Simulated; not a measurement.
# Neighbours in LiV₂O₄, shell by shell

LiV₂O₄ in the cubic space group Fd3̄m, with a = 8.142 Å. This is the relaxed structure, by PBEsol.

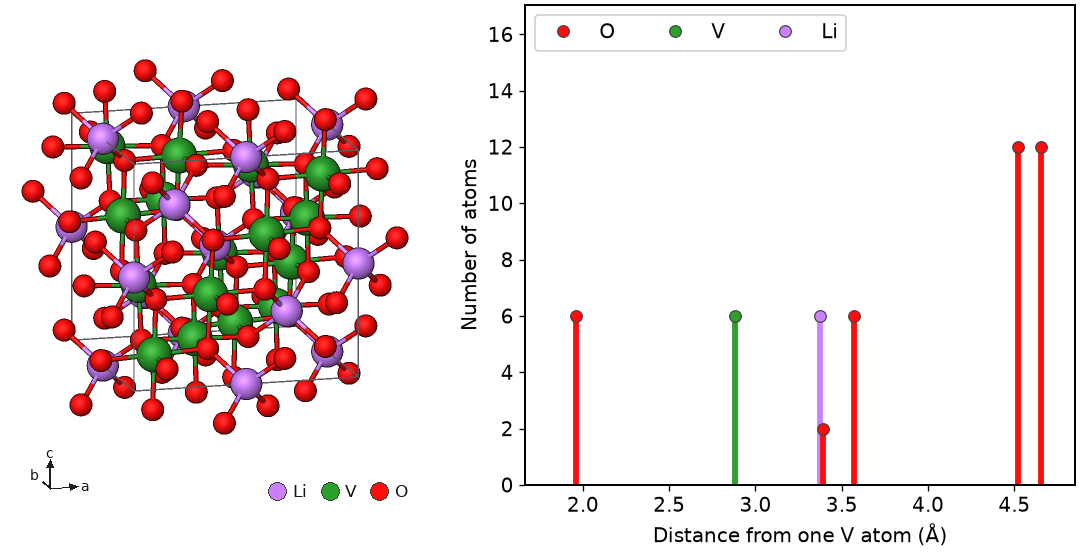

Counting outward from one V, the atoms come in shells: 6 O at 1.96 Å, 6 V at 2.88 Å, 6 Li at 3.38 Å and 2 O at 3.39 Å. A pair distribution function has its peaks at these distances, each broadened by the atoms' motion. The nearest other V atoms lie 2.88 Å away, 1.47 times as far as the first shell.

| distance (Å) | element | atoms |
| --- | --- | --- |
| 1.961 | O | 6 |
| 2.879 | V | 6 |
| 3.375 | Li | 6 |
| 3.390 | O | 2 |
| 3.573 | O | 6 |
| 4.518 | O | 12 |
| 4.657 | O | 12 |

Measured cost: 15 min on 4 threads of Arm Neoverse N1, shared host (cell relaxation, PBEsol, spin-polarised, LiV2O4, 14 atoms, k-mesh 6×6×6, cutoff 420 eV).
